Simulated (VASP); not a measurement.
**A VASP study of BiPd (rev-vdW-DF2): structure first, properties next**

Aim: relax BiPd with rev-vdW-DF2, compute its properties on that cell and hold them against experiment. The steps: full relaxation (rev-vdW-DF2), second relaxation, single point with fields (rev-vdW-DF2), bands along the symmetry lines (rev-vdW-DF2), density of states (rev-vdW-DF2) and zone-centre phonons (rev-vdW-DF2). The start is a computed cell from the Materials Project.

Calculated with VASP 6.6.1; rev-vdW-DF2; plane waves and PAW (Bi_d, Pd).

The experiments to compare with:

“Weak ferromagnetism in non-centrosymmetric BiPd 4K superconductor” (2015, arxiv:1510.03217) reports for BiPd, monoclinic alpha-BiPd, by powder X-ray diffraction (crushed self-flux grown crystal, 300 K): lattice constant a 5.62 ± 0.01 Å [crushed flux-grown crystal; traces of fcc Pd seen in electron diffraction]; lattice constant b (b (unique axis)) 10.66 ± 0.02 Å [crushed flux-grown crystal; traces of fcc Pd seen in electron diffraction]; lattice constant c 5.67 ± 0.01 Å [crushed flux-grown crystal; traces of fcc Pd seen in electron diffraction].

Most raw output is cut from this account.

**1. The structure**

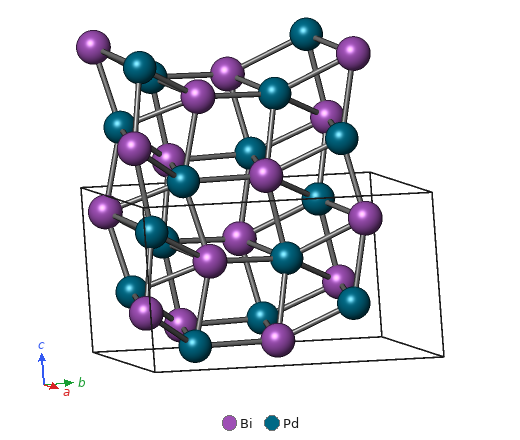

The cell as given, slightly off an axis (bismuth purple, palladium blue). 1×1×2 cells are drawn.

**2. Full relaxation (rev-vdW-DF2)**

Properties are meant for the cell that this level of theory prefers, so cell and atoms are relaxed first (ISIF = 3) until forces and stress are small; EDIFFG sets the threshold. rev-vdW-DF2 revises the exchange of vdW-DF2 for solids. LUSE_VDW switches on a nonlocal correlation term for dispersion.

Contents of INCAR:

```
SYSTEM = BiPd
PREC = Accurate
ENCUT = 400
EDIFF = 1E-06
NELM = 100
ISMEAR = 1
SIGMA = 0.2
LREAL = .FALSE.
ALGO = Normal
GGA = MK
AGGAC = 0
LUSE_VDW = .TRUE.
PARAM1 = 0.1234
PARAM2 = 0.711357
ZAB_VDW = -1.8867
LASPH = .TRUE.
NBANDS = 124
LORBIT = 11
LWAVE = .FALSE.
LCHARG = .FALSE.
KPAR = 4
NCORE = 2
IBRION = 2
NSW = 60
ISIF = 3
EDIFFG = -0.01
```

Contents of POSCAR:

```
BiPd
1.0
    5.7343090000      0.0000000000      0.0000000000
    0.0000000000     10.8522410000      0.0000000000
   -1.1072120000      0.0000000000      5.6425470000
Bi Pd
8 8
Direct
    0.1131380000      0.2872020000      0.1514080000
    0.8868620000      0.7872020000      0.8485920000
    0.6405480000      0.2924960000      0.6031730000
    0.3594520000      0.7924960000      0.3968270000
    0.1166970000      0.5090370000      0.6564280000
    0.8833030000      0.0090370000      0.3435720000
    0.6493040000      0.5049290000      0.1053480000
    0.3506960000      0.0049290000      0.8946520000
    0.1704540000      0.5592690000      0.1759610000
    0.8295460000      0.0592690000      0.8240390000
    0.5976560000      0.5665190000      0.5913620000
    0.4023440000      0.0665190000      0.4086380000
    0.8426570000      0.7353460000      0.3322250000
    0.1573430000      0.2353460000      0.6677750000
    0.4062660000      0.7303040000      0.9121690000
    0.5937340000      0.2303040000      0.0878310000
```

Contents of KPOINTS:

```
Automatic mesh
0
Gamma
4 2 4
0 0 0
```

Potentials, in the order of the species: Bi_d and Pd (PBE family, release 64).

The run is started by

```sh
mpirun -np 8 vasp_std
```

Run time: 42 min. Hardware: 8 MPI ranks of AMD EPYC 7R43, shared host; peak memory 5.3 GiB; 4.5 h of CPU time.

The k-mesh is coarse for a metal. The PAW data sets were made with PBE, which is usual practice but a small mismatch for other functionals. The run keeps the 2 symmetry operations of its start, so it cannot find a distortion of lower symmetry.

Step by step:

```tsv
step	energy less that of the first step (eV)	largest force (eV/Å)	pressure (GPa)	volume (Å³)
1	0.0000	0.0834	-2.36	351.14
2	-0.0007	0.2130	2.64	334.96
3	-0.0634	0.1204	0.02	342.87
4	-0.0634	0.1212	0.06	342.71
5	-0.0679	0.0943	0.06	342.55
6	-0.0735	0.0492	0.09	342.06
7	-0.0750	0.0414	-0.15	342.81
8	-0.0751	0.0384	-0.22	343.08
9	-0.0761	0.0317	-0.16	342.78
10	-0.0767	0.0300	0.06	342.16
11	-0.0767	0.0291	0.04	342.26
12	-0.0770	0.0276	0.02	342.30
13	-0.0776	0.0253	-0.01	342.43
14	-0.0781	0.0386	-0.07	342.67
15	-0.0785	0.0369	0.01	342.35
16	-0.0786	0.0346	0.13	341.95
17	-0.0789	0.0300	0.11	342.00
18	-0.0794	0.0156	0.06	342.13
19	-0.0790	0.0233	-0.06	342.41
20	-0.0794	0.0130	0.01	342.22
21	-0.0795	0.0110	0.01	342.27
22	-0.0796	0.0082	-0.02	342.42
```

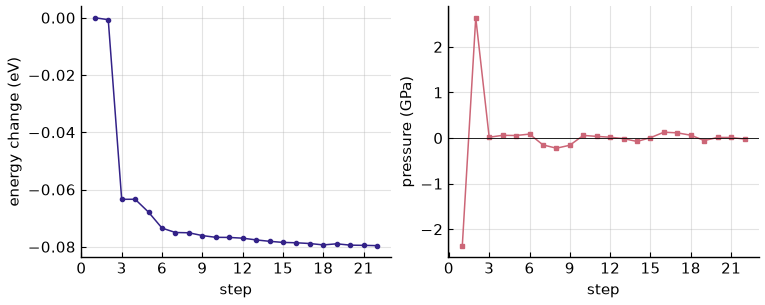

Energy and pressure along the relaxation.

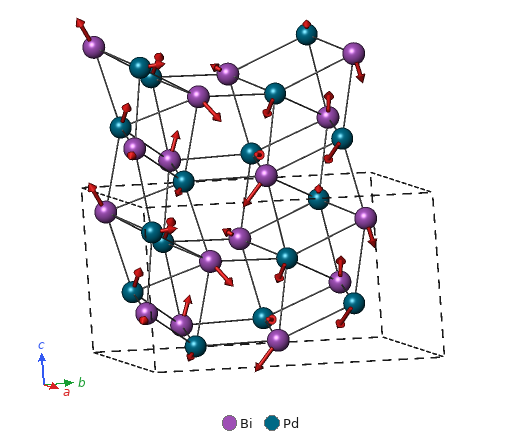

Displacements in the relaxation, exaggerated, measured against the changing cell; the longest in the cell stands for 0.05 Å. 1×1×2 cells are drawn.

```tsv
cell as run	before	after	change
a (Å)	5.734	5.697	-0.6 %
b (Å)	10.852	10.740	-1.0 %
c (Å)	5.750	5.702	-0.8 %
β (°)	101.10	101.06	-0.0 %
volume (Å³/atom)	21.95	21.40	-2.5 %
```

The atoms that moved most (Å, as changes of fractional coordinates times the final cell):

```tsv
atom	dx	dy	dz	length
Pd13	-0.040	-0.004	-0.033	0.053
Pd14	0.040	-0.004	0.033	0.053
Bi8	0.009	-0.024	0.035	0.043
Bi7	-0.009	-0.024	-0.035	0.043
Bi4	-0.031	0.014	0.024	0.042
Bi3	0.031	0.014	-0.024	0.042
Pd11	-0.026	-0.001	-0.030	0.040
Pd12	0.026	-0.001	0.030	0.040
```

The relaxed structure:

```xyz
16
Lattice="5.6974 0.0000 0.0032 0.0000 10.7402 0.0000 -1.0969 0.0000 5.5952" Properties=species:S:1:pos:R:3 pbc="T T T"
Bi    0.4773    3.0940    0.8780
Bi    4.1232    8.4641    4.7204
Bi    3.0191    3.1555    3.3527
Bi    1.5814    8.5256    2.2458
Bi   -0.0700    5.4569    3.6802
Bi    4.6704    0.0868    1.9182
Bi    3.5747    5.3993    0.5569
Bi    1.0257    0.0292    5.0415
Pd    0.7617    6.0262    0.9800
Pd    3.8388    0.6561    4.6184
Pd    2.7308    6.0832    3.2807
Pd    1.8697    0.7131    2.3178
Pd    4.3961    7.8934    1.8282
Pd    0.2044    2.5233    3.7702
Pd    1.3220    7.8404    5.1179
Pd    3.2785    2.4703    0.4805
```

This step gave:

```yaml
electrons: 200
bands: 124
irreducible_k_points: 20
symmetry_operations: 2
free_energy_toten: -33.96 eV
energy_at_zero_smearing: -33.95 eV
fermi_energy: 9.378 eV
pressure: -0.02179 GPa
metallic: yes
scf_cycles_over_all_ionic_steps: 172
```

It ends with a largest force of 0.008 eV/Å and a pressure of -0.02 GPa.

**3. Second relaxation**

A relaxation keeps the plane waves of the cell it began with, so it is repeated from the new cell, on a basis made for it.

INCAR is that of step 2.

Contents of POSCAR:

```
BiPd
1.0
    5.6973817062      0.0000000000      0.0032385482
    0.0000000000     10.7402279680      0.0000000000
   -1.0969154330      0.0000000000      5.5951992080
Bi Pd
8 8
Direct
    0.1139785914      0.2880767290      0.1568619873
    0.8860214086      0.7880767290      0.8431380127
    0.6451971869      0.2938042056      0.5988312722
    0.3548028131      0.7938042056      0.4011687278
    0.1143442213      0.5080828699      0.6576830584
    0.8856557787      0.0080828699      0.3423169416
    0.6465252287      0.5027147116      0.0991597131
    0.3534747713      0.0027147116      0.9008402869
    0.1673941394      0.5610873228      0.1750567673
    0.8326058606      0.0610873228      0.8249432327
    0.5921233754      0.5663929680      0.5859963778
    0.4078766246      0.0663929680      0.4140036222
    0.8344113674      0.7349367156      0.3262646938
    0.1655886326      0.2349367156      0.6737353062
    0.4080901913      0.7300064774      0.9144580005
    0.5919098087      0.2300064774      0.0855419995
```

KPOINTS is that of step 2.

The run is started by

```sh
mpirun -np 8 vasp_std
```

Elapsed: 3.8 min, on 8 MPI ranks; peak memory 5.2 GiB.

Little changed from the start: no atom moved by 0.005 Å and no cell edge by 0.1 %.

Numbers from this step:

```yaml
free_energy_toten: -33.95 eV
energy_at_zero_smearing: -33.94 eV
fermi_energy: 9.405 eV
pressure: 0.06636 GPa
scf_cycles_over_all_ionic_steps: 22
```

It ends with a largest force of 0.008 eV/Å and a pressure of 0.07 GPa.

**4. Single point with fields (rev-vdW-DF2)**

The relaxed cell gets a fresh self-consistent run, on a basis set for its own volume, to fix the density and to check the remaining stress.

INCAR, as its differences from that of step 3:

```diff
@@ -19,8 +19,6 @@
 LWAVE = .FALSE.
-LCHARG = .FALSE.
-KPAR = 4
+LCHARG = .TRUE.
 NCORE = 2
-IBRION = 2
-NSW = 60
-ISIF = 3
-EDIFFG = -0.01
+ISIF = 2
+LELF = .TRUE.
+LVHAR = .TRUE.
```

Contents of POSCAR:

```
BiPd
1.0
    5.6943111108      0.0000000000      0.0036469384
    0.0000000000     10.7328846351      0.0000000000
   -1.0959212094      0.0000000000      5.5917222785
Bi Pd
8 8
Direct
    0.1140046082      0.2880919369      0.1568742260
    0.8859953918      0.7880919369      0.8431257740
    0.6452238251      0.2937806157      0.5988864561
    0.3547761749      0.7937806157      0.4011135439
    0.1143581375      0.5080727137      0.6576688885
    0.8856418625      0.0080727137      0.3423311115
    0.6465042895      0.5027237630      0.0992131098
    0.3534957105      0.0027237630      0.9007868902
    0.1673573345      0.5610908741      0.1750307134
    0.8326426655      0.0610908741      0.8249692866
    0.5921772042      0.5663972950      0.5860278242
    0.4078227958      0.0663972950      0.4139721758
    0.8343935474      0.7349451923      0.3262438094
    0.1656064526      0.2349451923      0.6737561906
    0.4080401313      0.7299996092      0.9144166053
    0.5919598687      0.2299996092      0.0855833947
```

KPOINTS is that of step 3.

The run is started by

```sh
mpirun -np 8 vasp_std
```

Elapsed: 1.7 min, on 8 MPI ranks; peak memory 2.3 GiB.

Numbers from this step:

```
SCF cycles          : 15
free energy (TOTEN) : -33.94 eV
pressure            : 0.09747 GPa
```

Valence electrons inside each PAW sphere by angular momentum. Sphere charges, by row:

```tsv
atom	s (e)	p (e)	d (e)	tot (e)
Bi1	1.531	1.285	9.946	12.76
Bi2	1.531	1.285	9.946	12.76
Bi3	1.52	1.314	9.952	12.79
Bi4	1.52	1.314	9.952	12.79
Bi5	1.531	1.285	9.946	12.76
Bi6	1.531	1.285	9.946	12.76
Bi7	1.52	1.314	9.952	12.79
Bi8	1.52	1.314	9.952	12.79
Pd9	0.42	0.372	8.638	9.429
Pd10	0.42	0.372	8.638	9.429
Pd11	0.422	0.38	8.639	9.442
Pd12	0.422	0.38	8.639	9.442
Pd13	0.42	0.372	8.638	9.429
Pd14	0.42	0.372	8.638	9.429
Pd15	0.422	0.379	8.64	9.441
Pd16	0.422	0.379	8.64	9.441
```

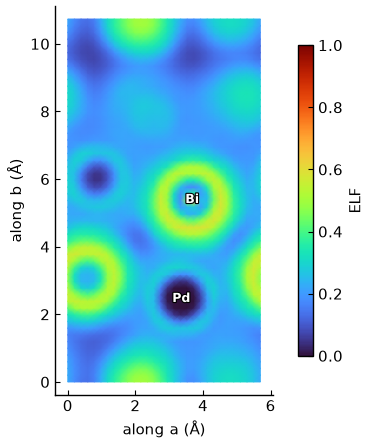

ELF in the ab plane at fractional z = 0.086, with atoms of Bi and Pd within 0.2 Å of it. It is the smooth field of the valence electrons, not physical close to the nuclei.

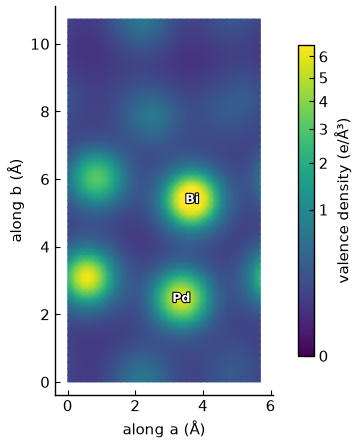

Valence density in the ab plane at fractional z = 0.086, with atoms of Bi and Pd within 0.2 Å of it. It is the smooth field of the valence electrons, not physical close to the nuclei. The colour scale is stretched toward low values.

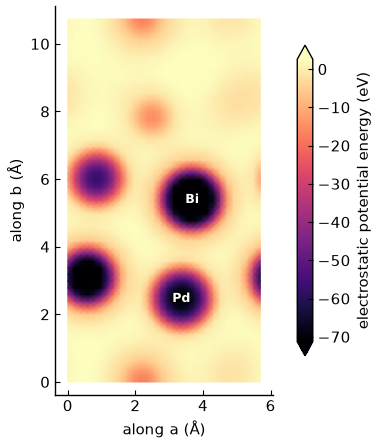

Electrostatic potential energy in the ab plane at fractional z = 0.086, with atoms of Bi and Pd within 0.2 Å of it. With pseudopotentials it is smooth inside the atoms' cores, unlike the true potential.

In this run the pressure is 0.10 GPa, small enough to go on.

**5. Bands along the symmetry lines (rev-vdW-DF2)**

The mesh alone shows little of the dispersion and can miss band extrema, so KPOINTS_OPT adds a path through the symmetry points after the self-consistent cycle.

INCAR, as its differences from that of step 4:

```diff
@@ -16,9 +16,7 @@
 LASPH = .TRUE.
-NBANDS = 124
+NBANDS = 144
 LORBIT = 11
 LWAVE = .FALSE.
-LCHARG = .TRUE.
+LCHARG = .FALSE.
+KPAR = 4
 NCORE = 2
-ISIF = 2
-LELF = .TRUE.
-LVHAR = .TRUE.
```

POSCAR is that of step 4.

KPOINTS is that of step 4.

Contents of KPOINTS_OPT:

```
Line mode
12
Line-mode
Reciprocal
  0.00000000   0.00000000   0.00000000 GAMMA
  0.00000000   0.00000000   0.50000000 Y

  0.00000000   0.00000000   0.50000000 Y
 -0.41963411   0.00000000   0.58049840 H

 -0.41963411   0.00000000   0.58049840 H
 -0.50000000   0.00000000   0.50000000 C

 -0.50000000   0.00000000   0.50000000 C
 -0.50000000   0.50000000   0.50000000 E

 -0.50000000   0.50000000   0.50000000 E
 -0.58036589   0.50000000   0.41950160 M1

 -0.58036589   0.50000000   0.41950160 M1
 -0.50000000   0.50000000   0.00000000 A

 -0.50000000   0.50000000   0.00000000 A
 -0.50000000   0.00000000   0.00000000 X

 -0.50000000   0.00000000   0.00000000 X
 -0.58036589   0.00000000   0.41950160 H1

 -0.41963411   0.50000000   0.58049840 M
  0.00000000   0.50000000   0.50000000 D

  0.00000000   0.50000000   0.50000000 D
  0.00000000   0.50000000   0.00000000 Z

  0.00000000   0.00000000   0.50000000 Y
  0.00000000   0.50000000   0.50000000 D
```

The run is started by

```sh
mpirun -np 8 vasp_std
```

Elapsed: 8.5 min, on 8 MPI ranks; peak memory 5.5 GiB; 67 min of CPU time.

Within 0.02 Å the cell has space group P2_1/c; at a tight tolerance a small distortion makes it P2_1. Spin-orbit coupling is off here; with elements this heavy it splits and shifts levels by tenths of an eV or more.

This step gave:

```
bands    : 144
pressure : 0.09780 GPa
```

The electronic bands at the labelled points (eV, zero at the Fermi level; # counts the bands kept):

```tsv
point	#49	#50	#51	#52	#53	#54	#55	#56
Γ	-1.44	-1.31	-1.27	-0.67	0.24	0.40	0.46	0.79
Y	-1.05	-1.05	-0.56	-0.55	-0.05	-0.05	0.44	0.45
H	-0.39	-0.38	-0.30	0.30	1.17	1.87	1.92	2.56
C	-0.26	-0.26	0.07	0.08	2.03	2.03	2.43	2.44
E	0.85	0.85	0.95	0.95	1.15	1.15	1.24	1.24
M1	0.65	0.65	0.84	0.84	0.96	0.96	1.48	1.48
A	-0.64	-0.64	-0.43	-0.43	0.05	0.05	0.56	0.56
X	-1.04	-1.00	-0.76	-0.64	-0.28	-0.15	0.18	0.51
H1	-0.39	-0.38	-0.30	0.30	1.17	1.87	1.92	2.56
jump to M	0.65	0.65	0.84	0.84	0.96	0.96	1.48	1.48
D	-0.49	-0.49	-0.18	-0.18	0.07	0.07	0.34	0.34
Z	-1.45	-1.45	-1.25	-1.25	0.27	0.27	0.56	0.56
jump to Y	-1.05	-1.05	-0.56	-0.55	-0.05	-0.05	0.44	0.45
D	-0.49	-0.49	-0.18	-0.18	0.07	0.07	0.34	0.34
```

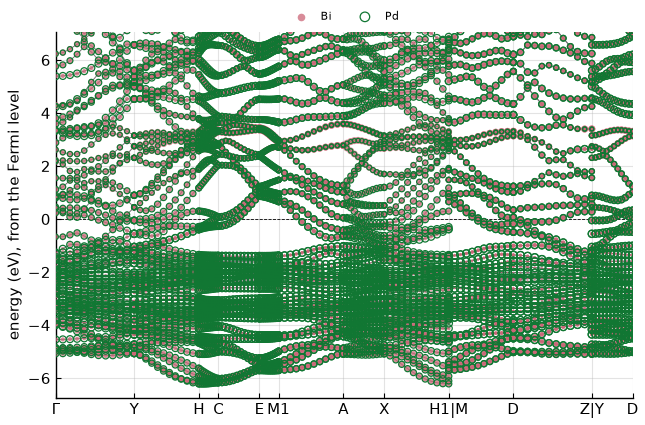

Electronic bands along the path; dots are coloured as in the legend, and their area grows with the weight.

There is no gap at this level.

**6. Density of states (rev-vdW-DF2)**

Here the states are counted by energy and projected on the atoms. The mesh is finer than in the run before.

INCAR, as its differences from that of step 5:

```diff
@@ -5,3 +5,3 @@
 NELM = 100
-ISMEAR = 1
+ISMEAR = -5
 SIGMA = 0.2
@@ -20,3 +20,3 @@
 LCHARG = .FALSE.
-KPAR = 4
-NCORE = 2
+KPAR = 8
+NEDOS = 2001
```

POSCAR is that of step 5.

Contents of KPOINTS:

```
Automatic mesh
0
Gamma
6 3 6
0 0 0
```

The run is started by

```sh
mpirun -np 8 vasp_std
```

It took 6.1 min on 8 MPI ranks; peak memory 12 GiB.

With tetrahedra the forces and stress of a metal are not exact derivatives of the energy.

This step gave:

| Property | Result |
| --- | --- |
| irreducible k-points | 40 |
| free energy (TOTEN) | -33.89 eV |
| Fermi energy | 9.415 eV |
| pressure | 0.05941 GPa |
| DOS at the Fermi level | 8.459 states/eV/cell |

The density of states has structure finer than the step of the table below, so its rows give means over 1 eV, whole bins alone (the curve runs from -12.0 to 1.47 eV). Peaks (eV: height): total -3.5: 43.7, -2.6: 29.0, -2.0: 36.0, -1.4: 20.8; Pd d -3.5: 34.2, -2.6: 22.8, -2.0: 30.8; Bi p -5.1: 3.71, -4.9: 3.78, -3.8: 2.64, -1.4: 2.06; Pd p -3.5: 0.917, -1.8: 0.659, -1.4: 0.759, 0.2: 0.713; Pd s -5.2: 1.28, -4.2: 0.758, -3.4: 0.639, -1.4: 0.731.

States under -12.0 eV and over 1.5 eV are left out. Table of density of states by energy, zero at the Fermi level; means over each step; values in states/eV/cell:

```tsv
energy (eV)	total	Pd d	Bi p	Pd p	Pd s	Bi s
-11	9.35	0.341	0.0559	0.202	0.109	6.51
-10	1.53	0.0808	0.00636	0.0170	0.00522	1.13
-9	0	0	0	0	0	0
-8	0	0	0	0	0	0
-7	0	0	0	0	0	0
-6	1.91	0.290	0.453	0.0380	0.344	0.0216
-5	11.6	3.67	2.51	0.370	0.901	0.125
-4	20.5	13.0	2.27	0.443	0.592	0.170
-3	28.5	22.1	1.70	0.545	0.344	0.158
-2	27.7	22.6	1.18	0.462	0.364	0.355
-1	10.3	5.64	1.44	0.556	0.339	0.355
0	7.26	2.43	1.68	0.591	0.272	0.326
```

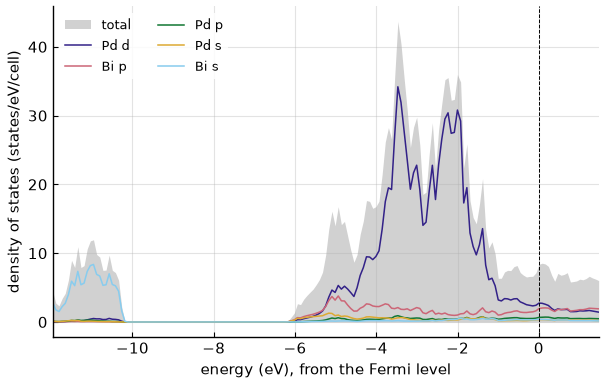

Density of states, plotted against energy.

Force by atom:

```tsv
atom	x (eV/Å)	y (eV/Å)	z (eV/Å)	size
Bi1	-0.0040	-0.0493	-0.0123	0.0510
Bi2	0.0040	-0.0493	0.0123	0.0510
Bi3	0.0021	-0.0655	0.0331	0.0734
Bi4	-0.0021	-0.0655	-0.0331	0.0734
Bi5	-0.0057	0.0538	-0.0123	0.0555
Bi6	0.0057	0.0538	0.0123	0.0555
Bi7	-0.0070	0.0606	0.0277	0.0670
Bi8	0.0070	0.0606	-0.0277	0.0670
Pd9	-0.0089	-0.0196	0.0096	0.0235
Pd10	0.0089	-0.0196	-0.0096	0.0235
Pd11	0.0219	0.0057	0.0113	0.0252
Pd12	-0.0219	0.0057	-0.0113	0.0252
Pd13	0.0049	0.0201	-0.0115	0.0237
Pd14	-0.0049	0.0201	0.0115	0.0237
Pd15	-0.0218	-0.0058	-0.0129	0.0260
Pd16	0.0218	-0.0058	0.0129	0.0260
```

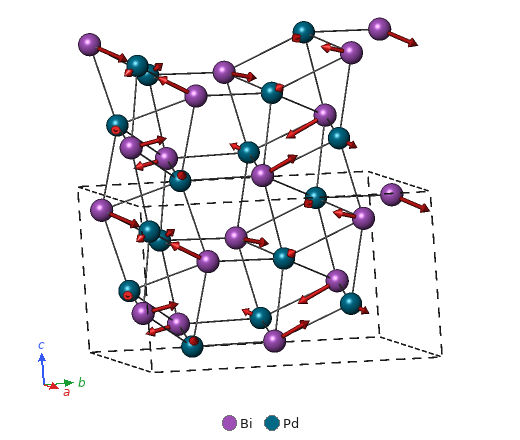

Force as arrows, the longest 0.0734 eV/Å. 1×1×2 cells are drawn. Some periodic images of atoms are drawn too.

The finer mesh and the other smearing move the Fermi level by +0.01 eV from the 4×2×4 run, a small shift, which tests the Fermi level alone. Of the states within 0.3 eV of the Fermi level, the largest shares in the PAW spheres are Pd d 33 %, Bi p 23 % and Pd p 8 %. The rest lies in smaller channels or between the spheres.

**7. Zone-centre phonons (rev-vdW-DF2)**

Zone-centre modes test whether the atoms sit at a minimum within this cell. IBRION = 6 takes the force constants from differences of forces between displaced cells, so the forces must be tight.

Contents of INCAR:

```
SYSTEM = BiPd
PREC = Accurate
ENCUT = 400
EDIFF = 1E-08
NELM = 100
ISMEAR = 1
SIGMA = 0.2
LREAL = .FALSE.
ALGO = Normal
GGA = MK
AGGAC = 0
LUSE_VDW = .TRUE.
PARAM1 = 0.1234
PARAM2 = 0.711357
ZAB_VDW = -1.8867
LASPH = .TRUE.
NBANDS = 124
LORBIT = 11
LWAVE = .FALSE.
LCHARG = .FALSE.
KPAR = 8
IBRION = 6
NFREE = 2
POTIM = 0.015
ISIF = 2
NSW = 1
```

POSCAR is that of step 6.

KPOINTS is that of step 6.

The run is started by

```sh
mpirun -np 8 vasp_std
```

Elapsed: 1.8 h, on 8 MPI ranks; peak memory 15 GiB.

The run was stopped at its time limit, by a STOPCAR file.

More ranks or a longer limit would be the way on.

**8. Results**

```yaml
relaxed_volume: 21.36 Å³/atom
relaxed_conventional_cell_a_b_c: 5.694, 10.733, 5.698 Å; angles 90.0, 101.1, 90.0°
space_group_after_relaxing_within_0p02_a_lengths_above_averaged_to_it: P2_1/c (No. 14)
band_gap: none, a metal
dos_at_the_fermi_level: 8.46 states/eV/cell
```

In words: With rev-vdW-DF2, BiPd relaxes to 21.36 Å³/atom in space group P2_1/c and comes out as a metal. Not obtained: zone-centre phonons (rev-vdW-DF2), because the run hit its time limit. Bands along the symmetry lines (rev-vdW-DF2): Of the bands kept, 6 cross the Fermi level on this path. Spin-orbit coupling is left out, and with elements this heavy it would split and shift bands near the Fermi level. The k-sampling is coarse for a metal, so the Fermi level, pressures and the shape of the cell carry errors. No search among competing phases was made, and a listed structure need not be the one stable at ambient conditions. All values are for a static lattice at zero temperature.

Calculation against experiment:

| quantity | measured | rev-vdW-DF2 |
| --- | --- | --- |
| lattice constant a (Å) | 5.62 | 5.694 (+1.3 %) |
| lattice constant b (Å) | 10.66 | 10.733 (+0.7 %) |
| lattice constant c (Å) | 5.67 | 5.698 (+0.5 %) |

Measured values from arxiv:1510.03217 (2015).

How well it matches: The lattice constant a is off by +1.3 %: fair agreement. The lattice constant b is off by +0.7 %: good agreement. The lattice constant c is off by +0.5 %: good agreement. The grades are ours: good and fair within 0.7 and 1.5 % for the lattice constant a, 0.7 and 1.5 % for the lattice constant b and 0.8 and 2 % for the lattice constant c. Zero-point motion and thermal expansion (measured at up to 300 K) are not in the computed lattice constants. As a rule both would widen the computed cell, so the excess over experiment is if anything larger than shown.

[Lines on the potential files, build, host, timing and source positions are cut from VASP's logs without a mark.]

[Logs are printed without paths, hosts, clocks, repeated set-up lines and the standing remarks that a program may print on its own settings, such as how far it seeks lower states.]

[Hosts, paths, dates, database ids (printed as entryN), source tags and the programs' standing remarks are cut or masked in the printed files.]

[A measured line is paired with the nearest computed mode of its activity, which favours agreement.]

[In band tables of VASP the shares of atoms and orbitals are scaled to a sum of 1 inside the atoms' spheres.]
